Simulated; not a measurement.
Single-point calculation, with input and output: Si₃H₆

System: Si₃H₆, SMILES [SiH2]=[SiH][SiH3].
Method: RKS PBE-D4/def2-TZVPP.

The geometry is a minimum found at another level. The geometry comes from this level: PBE0-D4/def2-TZVP.

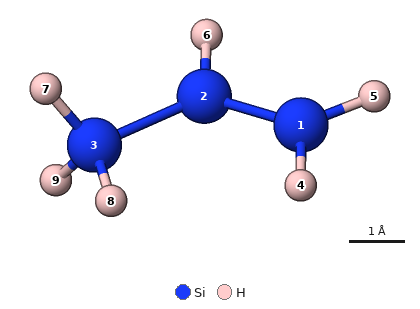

*The structure as given in the input (ball-and-stick view, seen at a tilt; atoms are numbered from 1 in the order of the input).*

Bond lengths as drawn: H–Si 1.48 to 1.49 Å and Si–Si 2.14 to 2.31 Å.

Input file
```yaml
crystal:
  periodic: [false, false, false]
  atoms:
    - {symbol: Si, position_ang: [-1.180569, 1.059092, -1.391471]}
    - {symbol: Si, position_ang: [0.266015, 0.885538, 0.171755]}
    - {symbol: Si, position_ang: [0.782217, -1.213119, 0.995124]}
    - {symbol: H, position_ang: [-2.029635, -0.093535, -1.766445]}
    - {symbol: H, position_ang: [-1.578202, 2.337075, -2.024387]}
    - {symbol: H, position_ang: [1.104476, 2.060587, 0.511568]}
    - {symbol: H, position_ang: [2.169560, -1.615674, 0.641630]}
    - {symbol: H, position_ang: [-0.182307, -2.165391, 0.386477]}
    - {symbol: H, position_ang: [0.648435, -1.254572, 2.475749]}
basis:
  gaussian: {orbitals: def2-TZVPP}
hamiltonian: {xc: pbe, dispersion: d4}
```

Run on 2 threads of Intel Xeon, 31 GiB of memory available, shared host.

Launch command:
```bash
dft run in.yaml --threads 2 --pin off --events-out ev --progress --plain --max-ram 4352MiB
```

The program's output
```
Functional definition: PBE
  name "PBE"
  cite "Perdew, Burke & Ernzerhof, Phys. Rev. Lett. 77, 3865 (1996) doi:10.1103/PhysRevLett.77.3865"
  parent pbe
  parameter kappa = 0.804
  parameter beta = 0.06672455060314922
  exchange = pbe_x(kappa = kappa, mu = beta*pi^2/3)
  correlation = pbe_c(beta = beta)
1218 factors; their error is unknown
mean field evaluation 1: about -23715.4086 eV, gradient 2.0e1 eV
mean field evaluation 2: about -23716.1561 eV, gradient 1.6e1 eV
mean field evaluation 4: about -23717.0693 eV, gradient 4.7e0 eV
mean field evaluation 8: about -23717.1607 eV, gradient 2.9e-2 eV
mean field evaluation 16: about -23717.1117 eV, gradient 1.6e-5 eV
mean field -23717.11171420 eV, -871.5877794612 hartree, gradient 1.6e-5 eV, S^2 0.000000; 0 other end points of the search recorded, 0 dependent functions left out
reference -23717.11176286 eV, -871.5877812495 hartree; 24, 24 occupied and 186, 186 virtual orbitals, 1218 factors
Total energy: -23717.34157773 eV, -871.5962267902 hartree
```

Results in brief

| quantity | value |
| --- | --- |
| outcome | converged |
| total energy | −23717.3416 eV |
| mean-field energy | −23717.1118 eV |
| dispersion energy | −0.2298 eV |
| SCF solution under orbital rotations | stable |
| wall time | 2.5 s (CPU time 4.6 s) |
| peak memory | 0.26 GiB |
